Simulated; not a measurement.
**Pt: single-point calculation**

Pt (P6₃/mmc, 2 atoms in the cell), computed with DFT, PBEsol, plane waves, PAW, no spin polarisation.

The structure derives from a Materials Project entry. Some settings of this run were made unusual or wrong on purpose. Figures and captions count atoms from 1; the log counts them from 0 in places.

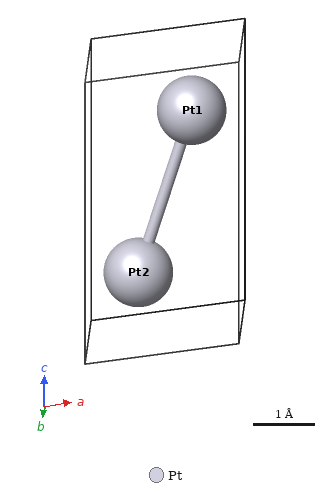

**Figure 1.** The structure as given in the input (ball-and-stick view of the cell of the calculation, seen at an oblique angle; atoms are numbered from 1 in the order of the input). Near neighbours in the crystal (not all of them lie inside the picture): Pt has 12 Pt at 2.87 to 2.91 Å.

The input
```yaml
crystal:
  lattice:
    - [2.8710922404, 0.0, 0.0]
    - [-1.4355461202, 2.4864388168, 0.0]
    - [0.0, 0.0, 4.792134]
  atoms:
    - { symbol: Pt, position: [0.6666666667, 0.3333333333, 0.75] }
    - { symbol: Pt, position: [0.3333333333, 0.6666666667, 0.25] }
basis:
  ecutwfc: 420
kpoints:
  mp_grid: { grid: [18, 18, 10] }
hamiltonian:
  xc: pbesol
scf:
  occupations: { method: methfessel_paxton, width: 5.0 }
  max_iter: 80
output:
  forces: true
  eigenvalues: true
  stress: true
```

Machine: 1 thread of Intel Xeon @ 2.50GHz (Skylake/Cascade Lake), 189 GiB of memory available, shared host.

Run as:
```bash
dft run input.yaml --threads 1 --pin off --max-ram 2560MiB --backend cpu --events-out ev --progress --plain --runs-dir out
```

The program's output
```
band count auto-derived: 37 (N_el = 36.0; filled up to band 18; 22 by the electrons, moments and atoms)
Engine: dft, x86_64-unknown-linux-gnu
Pseudopotentials: kind: paw
Pseudopotential: Pt, paw, valence charge 18, recommended cutoff 420 eV (normal), Pt.paw
Functional definition: PBEsol
  exchange = pbesol_x
  correlation = pbesol_c
Crystal: 2 atoms, lattice volume = 34.210 Å³
Basis set: ecut = 420 eV, 677 PW (Γ), exchange–correlation on 40×40×72 points (8 copies of the dense FFT grid, shifted against one another)
Bands: 37, of which v1, the nominal top of the filled ones, is band 18 counted from 1 (17 counted from 0)
Symmetry: 24 space group operations
Space group: P63/mmc (ITA 194), of the structure as read, at distance tolerance 3.2e-5 Å
k-points: 222 of 3240
Non-local potential: Pt, projectors of the file, l = 0: 3, l = 1: 2, l = 2: 2, l = 3: 1
PAW form: soft (Blöchl's): semilocal exchange-correlation on the pseudo side does not see the compensation charge
PAW frozen core: Pt, regenerated for the run's functional, and the local potential with it (the file was generated under x = pbe(κ = 0.804, μ = 0.2195149727645171), c = pbe(β = 0.06672455060314922))
PAW one-centre angular grid: Pt, 590 points (default); XC on 64 Gauss nodes
Initial density: superposition of atomic densities (neutral atoms: chi_scale 0, normalization atom), corrected by the library's trained network
Initial wavefunctions: pseudopotential atomic-orbital guess
Functional: x = pbesol(κ = 0.804, μ = 0.12345679012345678), c = pbesol(β = 0.046)
SCF iter   1: F=—  HF=-24767.785214 eV  |F-HF|=—  |Δ(HF+E_count)|=         —  Δρ=1.68e-2  dr2=7.30e-2  ethr=1.77e-3  ⟨swp⟩=5.9  Hψ=33848  notcnv=0
preconditioner: auto → Kerker (q_TF=auto, 2.752 Å⁻¹)  [metal: Δε(μ)=0.003 eV  Ē_g=22.797 eV  σ=5.000 eV  W_gap=0.00  n_scr=10 (ndim 8)  ℏωp=28.4 eV  f_vac=0.000  D(μ)=1.83/eV (n_scr^D=22)]
SCF iter   2: F=—  HF=-24767.767997 eV  |F-HF|=—  |Δ(HF+E_count)|=   1.72e-2  S|Δr|=    0.00e0  Δρ=8.96e-3  dr2=2.08e-2  ethr=2.03e-4  ⟨swp⟩=1.0  Hψ=9990  notcnv=0
SCF iter   3: F=—  HF=-24767.761786 eV  |F-HF|=—  |Δ(HF+E_count)|=   6.21e-3  S|Δr|=    0.00e0  Δρ=1.21e-3  dr2=2.88e-4  ethr=5.79e-5  ⟨swp⟩=1.9  Hψ=10216  notcnv=0
SCF iter   4: F=—  HF=-24767.761795 eV  |F-HF|=—  |Δ(HF+E_count)|=   8.97e-6  S|Δr|=    0.00e0  Δρ=2.01e-4  dr2=1.17e-5  ethr=7.99e-7  ⟨swp⟩=1.2  Hψ=8665  notcnv=0
SCF iter   5: F=—  HF=-24767.761789 eV  |F-HF|=—  |Δ(HF+E_count)|=   6.00e-6  S|Δr|=    0.00e0  Δρ=4.28e-5  dr2=4.88e-7  ethr=3.26e-8  ⟨swp⟩=1.5  Hψ=9582  notcnv=0
SCF iter   6: F=-24767.761789 eV  HF=-24767.761789 eV  |F-HF|=7.91e-9  |Δ(HF+E_count)|=   4.43e-8  S|Δr|=    0.00e0  Δρ=1.03e-5  dr2=3.07e-8  ethr=2.78e-10  ⟨swp⟩=6.6  Hψ=31090  notcnv=0
SCF 1 converged in 6 iterations: F = -24767.761789 eV  dr2 = 3.07e-8
  greatest PAW one-centre occupation: 1.000 electrons in one spin orbital (limit 2), on the Pt atom at site 1 (counted from 0), in its partial waves of l = 0
```

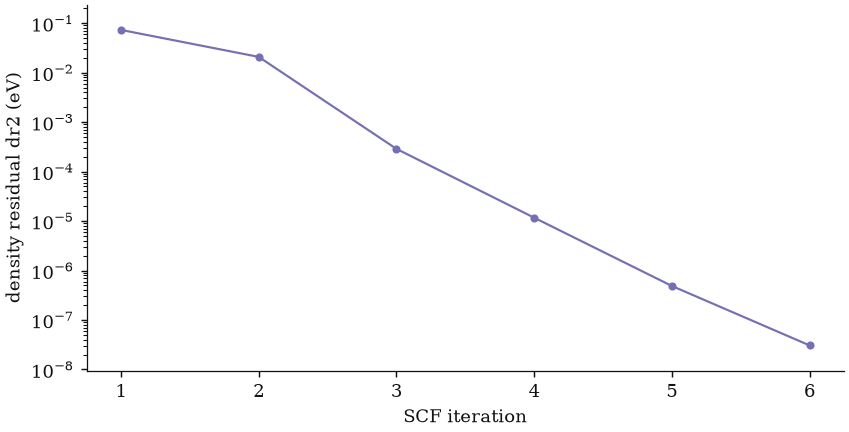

**Figure 2.** Convergence of the self-consistent field: density residual dr2 against the SCF iteration. The residual falls at every step.

```
SCF converged after 6 iterations
Stability not checked: this state was not tested for a lower state beside it, because cold or Methfessel-Paxton smearing, or corrected tetrahedra, fill the levels in a way that the test cannot read (fill_not_monotonic; see scf.lower_state_search)
Free energy (F): -24767.761789 eV
Harris-Foulkes:  -24767.761789 eV  (|F-HF|=7.91e-9)
Internal energy: -24766.447600 eV  (E = F + TS)
E sigma→0 (E₀):  -24767.433241 eV
Entropy (-TS):   -1.314188 eV (-657.094 meV/atom)
Fermi energy:    20.415516 eV
--- Per-component energies (eV) ---
  E_band       = -377.610919
  E_kinetic    = 1266.616128
  E_local      = -3253.860255  (includes V_loc(G=0)·N_el)
  E_nonlocal   = 406.664434
  E_hartree    = 1192.103565
  E_xc         = -516.884011
  E_vxc        = -599.774045  (∫ρ·V_xc dr)
  E_paw        = -18632.255968  (= ΣΔE_a)
  E_vpaw       = -581.460146  (= ΣTr[D̂ρ^β])
  E_aug_tail   = 0.000389  (compensation charges beyond the density's cutoff)
  E_ewald      = -5229.405845
  E_core_change = 0.573962  (= ΣΔE_core)
  E_smearing   = -1.314188  (= −TS)
  E_closure    = -0.000000  (closes the sum)
  Σ components = -24767.761789   (vs F -24767.761789, Δ=0.00e0)
--- Forces (eV/Å), atoms counted from 1 ---
  atom   1  Pt    -0.00000000    -0.00000000     0.00000000
  atom   2  Pt    -0.00000000     0.00000000     0.00000000
  max |Σ_I F_I| component: 3.70e-17 eV/Å
--- Stress (GPa, compression-positive) ---
      -19.134557       0.000000       0.000000
        0.000000     -19.134557       0.000000
        0.000000       0.000000     -20.084592
  P = ⅓ Tr σ = -19.4512 GPa (-194.512 kbar)
--- Band table (eV; the first three rows and the last of 222) ---
  k-point 0: bands = ["-78.6858", "-78.6703", "-32.9667", "-32.7257", "-32.7257", "-32.6948", "-32.6875", "-32.6875", "10.5825", "13.2964", "16.2289", "16.5096", "16.5096", "16.8818", "16.8818", "17.6215", "17.6215", "19.2133", "19.2133", "19.3228", "24.0928", "34.4702", "35.7406", "36.7386", "39.0063", "39.0063", "41.2043", "41.2043", "42.4474", "42.5065", "42.5065", "45.9614", "46.2059", "46.2059", "47.5262", "50.9622", "51.2179"]
  k-point 1: bands = ["-78.6854", "-78.6706", "-32.9602", "-32.7248", "-32.7248", "-32.7015", "-32.6885", "-32.6885", "10.6686", "13.2880", "16.2023", "16.4848", "16.4848", "16.8513", "16.8513", "17.6972", "17.6972", "18.8669", "19.2015", "19.2015", "24.7120", "34.2524", "36.0016", "36.5259", "38.7862", "38.7862", "41.6470", "41.6470", "42.0915", "42.0915", "42.8152", "44.4775", "46.5562", "46.5562", "49.0910", "50.5556", "51.1960"]
  k-point 2: bands = ["-78.6843", "-78.6718", "-32.9411", "-32.7220", "-32.7220", "-32.7211", "-32.6912", "-32.6912", "10.9215", "13.2454", "16.1317", "16.4362", "16.4362", "16.7696", "16.7696", "17.8936", "17.8936", "17.9402", "19.1581", "19.1581", "26.1393", "33.8978", "36.0293", "36.3002", "38.4523", "38.4523", "41.2075", "41.2075", "42.6369", "42.6369", "42.8853", "43.7608", "47.1693", "47.1693", "49.4798", "50.8946", "51.1809"]
  k-point 221: bands = ["-78.6635", "-78.6635", "-32.9215", "-32.9215", "-32.8758", "-32.8758", "-32.7528", "-32.7528", "14.8772", "14.8772", "15.5320", "15.5320", "16.3327", "16.3327", "17.4586", "17.4586", "19.2672", "19.2672", "25.4120", "25.4120", "25.5323", "25.5323", "27.6185", "27.6185", "36.5745", "36.5745", "38.2853", "38.2853", "41.4153", "41.4153", "47.7382", "47.7382", "48.1777", "48.1777", "48.9975", "48.9975", "55.3000"]
```

Outcome

| quantity | value |
| --- | --- |
| outcome | converged |
| space group (tolerance 0.01 Å) | P6₃/mmc (194) |
| electrons treated | 36 |
| free energy | −24767.7618 eV |
| Fermi energy | 20.416 eV |
| gap on the k-point mesh | none (metallic) |
| pressure | −19.45 GPa |
| largest force (length of the vector) | under 0.001 eV/Å |
| wall time | 17 s |
| peak memory | 0.48 GiB |

What went wrong

This input holds a deliberate fault: a smearing of electronvolts (`scf.occupations`). So wide a smearing fills empty bands and washes out gaps and moments. The run converged all the same; its numbers are those of the faulty input and shouldn't be used.
